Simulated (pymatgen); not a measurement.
# Ba₂CuTeO₆: neutron powder diffraction

Ba₂CuTeO₆ in the tetragonal space group I4/m, with a = 5.590 Å and c = 8.643 Å. This is a computed pattern, not a measured one: kinematic neutron intensities for neutrons of 2.0775 Å from 10° to 75°, with the atoms at rest, nuclear scattering alone. Lines under 1 % of the strongest are left out.

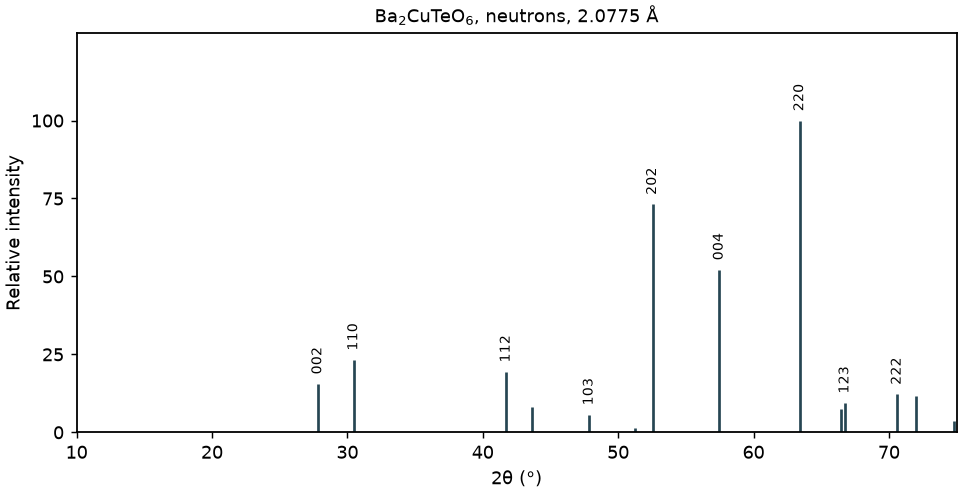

The strongest line is (220) at 2θ = 63.41°, which by Bragg's law belongs to a spacing of 1.976 Å. The next strongest, (202) at 52.54°, reaches 73 % of it. The first line, (002) at 27.82°, comes from the widest-spaced planes that reflect noticeably, 4.321 Å apart. No line with an odd h + k + l appears, since the cell is body-centred. The lines (002) and (004) are orders of reflection by the same planes, stacked along the long c axis.

The nine strongest lines:

```
2θ (°)  d (Å)  hkl  planes  relative intensity
 27.82  4.321  002       2                  16
 30.47  3.953  110       4                  23
 41.73  2.917  112       8                  19
 52.54  2.347  202       8                  73
 57.47  2.161  004       2                  52
 63.41  1.976  220       4                 100
 66.75  1.888  123      16                   9
 70.61  1.797  222       8                  12
 71.97  1.768  310       8                  12
```

Measured cost: 1.5 s on 1 thread of Arm Neoverse V1, shared host (pymatgen, neutron powder pattern, Ba2CuTeO6).
